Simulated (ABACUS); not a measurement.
## Band-structure run of CuI (part 1 of 2)

- system: CuI (4 atoms in the cell)
- method: Kohn-Sham DFT of a periodic cell, r2SCAN, SG15 ONCV 1.2 PBE, no spin polarisation (ABACUS 3.10.1)

The structure derives from an entry of the Crystallography Open Database. It belongs to a series of runs on one base structure; here: bands on the converged density.

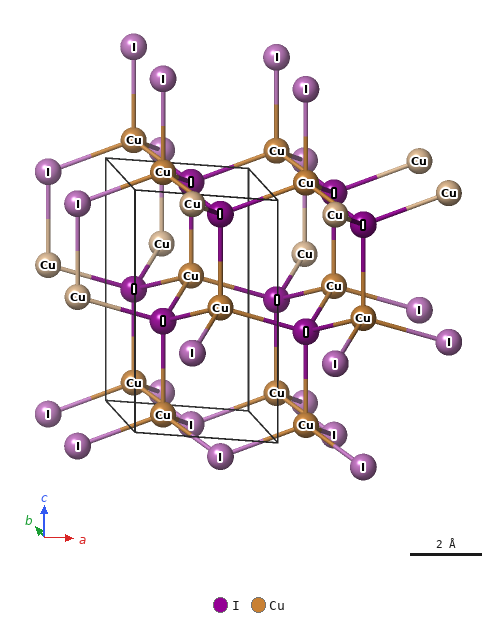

*The structure (ball-and-stick view of the cell of the calculation, repeated 2 × 2 × 1, seen slightly off an axis; neighbours outside the cell are drawn fainter). An atom can appear more than once, as a periodic image.*

Near neighbours in the periodic cell (some may lie outside the picture): I has 4 Cu at 2.62 to 2.73 Å; Cu has 4 I at 2.62 to 2.73 Å.

**Results in brief**

- outcome: converged
- space group (tolerance 0.01 Å): P6₃mc (186)
- electrons treated: 72
- gap on the band path: 1.61 eV
- hardware: 4 threads of Intel Xeon (Granite Rapids), 32 GiB of memory available, shared host

**Input file**
```
INPUT_PARAMETERS
suffix              CuI
calculation         nscf
basis_type          pw
pseudo_dir          ./
symmetry            -1
dft_functional      MGGA_X_R2SCAN+MGGA_C_R2SCAN
ecutwfc             106.0
pseudo_rcut         7
nspin               1
nbands              50
ks_solver           dav
smearing_method     fd
smearing_sigma      0.00367493
scf_thr             1e-08
scf_nmax            100
mixing_type         broyden
mixing_beta         0.7
mixing_tau          1
init_chg            file
pw_diag_thr         1e-07
out_band            1
kpar                4
```

**File STRU**
```
ATOMIC_SPECIES
I 126.9045 I_ONCV_PBE-1.2.upf
Cu 63.5460 Cu_ONCV_PBE-1.2.upf

LATTICE_CONSTANT
8.1447195971

LATTICE_VECTORS
1.0000000000 0.0000000000 0.0000000000
-0.5000000000 0.8660254038 0.0000000000
0.0000000000 0.0000000000 1.6450116009

ATOMIC_POSITIONS
Cartesian

I
0.0
2
0.5000000000 0.2886751346 1.4558352668 1 1 1
-0.0000000001 0.5773502692 0.6333294664 1 1 1

Cu
0.0
2
0.5000000000 0.2886751346 0.8225058005 1 1 1
-0.0000000001 0.5773502692 0.0000000000 1 1 1
```

**File KPT**
```
K_POINTS
12
Line
0.00000000 0.00000000 0.00000000 10 // G
0.50000000 0.00000000 0.00000000 10 // M
0.33333333 0.33333333 0.00000000 10 // K
0.00000000 0.00000000 0.00000000 10 // G
0.00000000 0.00000000 0.50000000 10 // A
0.50000000 0.00000000 0.50000000 10 // L
0.33333333 0.33333333 0.50000000 10 // H
0.00000000 0.00000000 0.50000000 1 // A
0.50000000 0.00000000 0.50000000 10 // L
0.50000000 0.00000000 0.00000000 1 // M
0.33333333 0.33333333 0.00000000 10 // K
0.33333333 0.33333333 0.50000000 1 // H
```

Run as:
```bash
OMP_NUM_THREADS=1 mpirun -np 4 abacus > log
```

**Output**
```
ABACUS v3.10.1

               Atomic-orbital Based Ab-initio Computation at UStc

 ------------------------------------------------------------------------------------

 READING GENERAL INFORMATION
                           global_out_dir = OUT.CuI/
                           global_in_card = INPUT
                               pseudo_dir = ./
                              orbital_dir =
                                    DSIZE = 4
                                    GSIZE = 1

 READING UNITCELL INFORMATION
                                    ntype = 2
                  lattice constant (Bohr) = 8.14472
              lattice constant (Angstrom) = 4.31

 READING ATOM TYPE 1
                               atom label = I
                      L=0, number of zeta = 1
                      L=1, number of zeta = 1
                      L=2, number of zeta = 1
             number of atom for this type = 2

 READING ATOM TYPE 2
                               atom label = Cu
                      L=0, number of zeta = 1
                      L=1, number of zeta = 1
                      L=2, number of zeta = 1
             number of atom for this type = 2

                        TOTAL ATOM NUMBER = 4
CARTESIAN COORDINATES ( UNIT =       8.144719597100 Bohr ).
    atom                   x                   y                   z     mag                  vx                  vy                  vz
tauc_I1            0.5000000000        0.2886751346        1.4558352668  0.0000        0.0000000000        0.0000000000        0.0000000000
tauc_I2           -0.0000000001        0.5773502692        0.6333294664  0.0000        0.0000000000        0.0000000000        0.0000000000
tauc_Cu1            0.5000000000        0.2886751346        0.8225058005  0.0000        0.0000000000        0.0000000000        0.0000000000
tauc_Cu2           -0.0000000001        0.5773502692        0.0000000000  0.0000        0.0000000000        0.0000000000        0.0000000000

                          Volume (Bohr^3) = 769.712
                             Volume (A^3) = 114.059

 Lattice vectors: (Cartesian coordinate: in unit of a_0)
                   +1                  +0                  +0
                 -0.5           +0.866025                  +0
                   +0                  +0            +1.64501
 Reciprocal vectors: (Cartesian coordinate: in unit of 2 pi/a_0)
                   +1            +0.57735                  -0
                   -0             +1.1547                  -0
                   +0                  -0           +0.607898
 The esolver type has been set to : ksdft_pw

                PAO radial cut off (Bohr) = 7

 Read in pseudopotential file is I_ONCV_PBE-1.2.upf
                     pseudopotential type = NC
          exchange-correlation functional = PBE
                 nonlocal core correction = 0
                        valence electrons = 17
                                     lmax = 2
                           number of zeta = 0
                     number of projectors = 6
                           L of projector = 0
                           L of projector = 0
                           L of projector = 1
                           L of projector = 1
                           L of projector = 2
                           L of projector = 2
 XC functional updated to : MGGA_X_R2SCAN+MGGA_C_R2SCAN
          exchange-correlation functional = MGGA_X_R2SCAN+MGGA_C_R2SCAN
                PAO radial cut off (Bohr) = 7

 Read in pseudopotential file is Cu_ONCV_PBE-1.2.upf
                     pseudopotential type = NC
          exchange-correlation functional = PBE
                 nonlocal core correction = 0
                        valence electrons = 19
                                     lmax = 2
                           number of zeta = 0
                     number of projectors = 6
                           L of projector = 0
                           L of projector = 0
                           L of projector = 1
                           L of projector = 1
                           L of projector = 2
                           L of projector = 2
 XC functional updated to : MGGA_X_R2SCAN+MGGA_C_R2SCAN
          exchange-correlation functional = MGGA_X_R2SCAN+MGGA_C_R2SCAN
     initial pseudo atomic orbital number = 0

 SETUP THE ELECTRONS NUMBER
             electron number of element I = 17
       total electron number of element I = 34
            electron number of element Cu = 19
      total electron number of element Cu = 38
            AUTOSET number of electrons:  = 72
                           occupied bands = 36
                                   NBANDS = 50
                                   NLOCAL = 36

%%%%%%%%%%%%%%%%%%%%%%%%%%%%%%%%%%%%%%%%%%%%%%%%%%%%%%%%%%%%%%%%%%%%%%%%%%%%%%%%%%%%%%%%%%%%%%%%%%%%%%%%%%
 Warning: the number of valence electrons in pseudopotential > 7 for I: [Kr] 4d10 5s2 5p5
 Warning: the number of valence electrons in pseudopotential > 11 for Cu: [Ar] 3d10 4s1
 Pseudopotentials with additional electrons can yield (more) accurate outcomes, but may be less efficient.
 If you're confident that your chosen pseudopotential is appropriate, you can safely ignore this warning.
%%%%%%%%%%%%%%%%%%%%%%%%%%%%%%%%%%%%%%%%%%%%%%%%%%%%%%%%%%%%%%%%%%%%%%%%%%%%%%%%%%%%%%%%%%%%%%%%%%%%%%%%%%

 SETUP THE PLANE WAVE BASIS
 energy cutoff for charge/potential (unit:Ry) = 424
            fft grid for charge/potential = [ 54, 54, 90 ]
                        fft grid division = [ 1, 1, 1 ]
        big fft grid for charge/potential = [ 54, 54, 90 ]
                                     nbxx = 262440
                                     nrxx = 262440

 SETUP PLANE WAVES FOR CHARGE/POTENTIAL
                    number of plane waves = 113619
                         number of sticks = 1945

 PARALLEL PW FOR CHARGE/POTENTIAL
     PROC   COLUMNS(POT)             PW
        1           1945         113619
 --------------- sum -------------------
        1           1945         113619
                            number of |g| = 6603
                                  max |g| = 712.301
                                  min |g| = 0

----------- Double Check Mixing Parameters Begin ------------
mixing_type: broyden
mixing_beta: 0.7
mixing_gg0: 1
mixing_gg0_min: 0.1
mixing_ndim: 8
----------- Double Check Mixing Parameters End ------------

 SETUP K-POINTS
                                    nspin = 1
                                   nkstot = 93
K-POINTS DIRECT COORDINATES
 KPOINTS    DIRECT_X    DIRECT_Y    DIRECT_Z  WEIGHT
       1  0.00000000  0.00000000  0.00000000  1.0000
       2  0.05000000  0.00000000  0.00000000  1.0000
       3  0.10000000  0.00000000  0.00000000  1.0000
       4  0.15000000  0.00000000  0.00000000  1.0000
       5  0.20000000  0.00000000  0.00000000  1.0000
       6  0.25000000  0.00000000  0.00000000  1.0000
       7  0.30000000  0.00000000  0.00000000  1.0000
       8  0.35000000  0.00000000  0.00000000  1.0000
       9  0.40000000  0.00000000  0.00000000  1.0000
      10  0.45000000  0.00000000  0.00000000  1.0000
      11  0.50000000  0.00000000  0.00000000  1.0000
      12  0.48333333  0.03333333  0.00000000  1.0000
      13  0.46666667  0.06666667  0.00000000  1.0000
      14  0.45000000  0.10000000  0.00000000  1.0000
      15  0.43333333  0.13333333  0.00000000  1.0000
      16  0.41666666  0.16666666  0.00000000  1.0000
      17  0.40000000  0.20000000  0.00000000  1.0000
      18  0.38333333  0.23333333  0.00000000  1.0000
      19  0.36666666  0.26666666  0.00000000  1.0000
      20  0.35000000  0.30000000  0.00000000  1.0000
      21  0.33333333  0.33333333  0.00000000  1.0000
      22  0.30000000  0.30000000  0.00000000  1.0000
      23  0.26666666  0.26666666  0.00000000  1.0000
      24  0.23333333  0.23333333  0.00000000  1.0000
      25  0.20000000  0.20000000  0.00000000  1.0000
      26  0.16666666  0.16666666  0.00000000  1.0000
      27  0.13333333  0.13333333  0.00000000  1.0000
      28  0.10000000  0.10000000  0.00000000  1.0000
      29  0.06666667  0.06666667  0.00000000  1.0000
      30  0.03333333  0.03333333  0.00000000  1.0000
[... 63 further k points ...]

           k-point number in this process = 24
       minimum distributed K point number = 23

[... K-POINTS CARTESIAN COORDINATES: 24 rows ...]

[... K-POINTS DIRECT COORDINATES: 24 rows ...]

 SETUP PLANE WAVES FOR WAVE FUNCTIONS
     energy cutoff for wavefunc (unit:Ry) = 106
              fft grid for wave functions = [ 54, 54, 90 ]
                    number of plane waves = 16397
                         number of sticks = 535

 PARALLEL PW FOR WAVE FUNCTIONS
     PROC   COLUMNS(POT)             PW
        1            535          16397
 --------------- sum -------------------
        1            535          16397

 SETUP NONLOCAL PSEUDOPOTENTIALS IN PLANE WAVE BASIS
 I non-local projectors:
 projector 1 L=0
 projector 2 L=0
 projector 3 L=1
 projector 4 L=1
 projector 5 L=2
 projector 6 L=2
 Cu non-local projectors:
 projector 1 L=0
 projector 2 L=0
 projector 3 L=1
 projector 4 L=1
 projector 5 L=2
 projector 6 L=2
      TOTAL NUMBER OF NONLOCAL PROJECTORS = 72

 Init Non-Local PseudoPotential table :
 Init Non-Local-Pseudopotential done.

                                     npwx = 14221

 -------------------------------------------
 NONSELF-CONSISTENT
 -------------------------------------------
                                 init_chg = file
 try to read charge from file
 Read in the charge density: OUT.CuI//CuI-CHARGE-DENSITY.restart
 try to read kinetic energy density from file
 Read in the kinetic energy density: OUT.CuI//CuI-TAU-DENSITY.restart

 PW ALGORITHM --------------- ION=   1  ELEC=   1--------------------------------

 k(1/93) Iter steps (avg)=19 threshold=1e-07
 k(2/93) Iter steps (avg)=18 threshold=1e-07
 k(3/93) Iter steps (avg)=18 threshold=1e-07
 k(4/93) Iter steps (avg)=17 threshold=1e-07
 k(5/93) Iter steps (avg)=17 threshold=1e-07
 k(6/93) Iter steps (avg)=17 threshold=1e-07
 k(7/93) Iter steps (avg)=16 threshold=1e-07
 k(8/93) Iter steps (avg)=14 threshold=1e-07
 k(9/93) Iter steps (avg)=16 threshold=1e-07
 k(10/93) Iter steps (avg)=17 threshold=1e-07
 k(11/93) Iter steps (avg)=20 threshold=1e-07
 k(12/93) Iter steps (avg)=18 threshold=1e-07
 k(13/93) Iter steps (avg)=17 threshold=1e-07
 k(14/93) Iter steps (avg)=17 threshold=1e-07
 k(15/93) Iter steps (avg)=15 threshold=1e-07
 k(16/93) Iter steps (avg)=14 threshold=1e-07
 k(17/93) Iter steps (avg)=14 threshold=1e-07
 k(18/93) Iter steps (avg)=13 threshold=1e-07
 k(19/93) Iter steps (avg)=15 threshold=1e-07
 k(20/93) Iter steps (avg)=17 threshold=1e-07
 k(21/93) Iter steps (avg)=17 threshold=1e-07
 k(22/93) Iter steps (avg)=16 threshold=1e-07
 k(23/93) Iter steps (avg)=15 threshold=1e-07
 k(24/93) Iter steps (avg)=17 threshold=1e-07
[... levels at 24 k points of this process ...]

 Density error is 0.00000000000
                          Error Threshold = 1.00000000000e-07
----------------------------------------------------------
     Energy           Rydberg                 eV
----------------------------------------------------------
 E_KohnSham     -1126.4422799306     -15326.0334751672
 E_KS(sigma->0) -1126.4422799298     -15326.0334751563
 E_Harris       -1126.4422799306     -15326.0334751672
 E_band         -127.8945556816      -1740.0947004479
 E_one_elec     -848.2044126355      -11540.4130805859
 E_Hartree      434.8225425095       5916.0641969767
 E_xc           -108.3044238693      -1473.5572832298
 E_Ewald        -604.7559859337      -8228.1273083063
 E_entropy(-TS) -0.0000000016        -0.0000000219
 E_descf        0.0000000000         0.0000000000
 E_exx          0.0000000000         0.0000000000
 E_Fermi        0.6793722563         9.2433337489
----------------------------------------------------------

 charge density convergence is achieved
 final etot is -15326.033475 eV
 EFERMI = 9.2433337489 eV
```
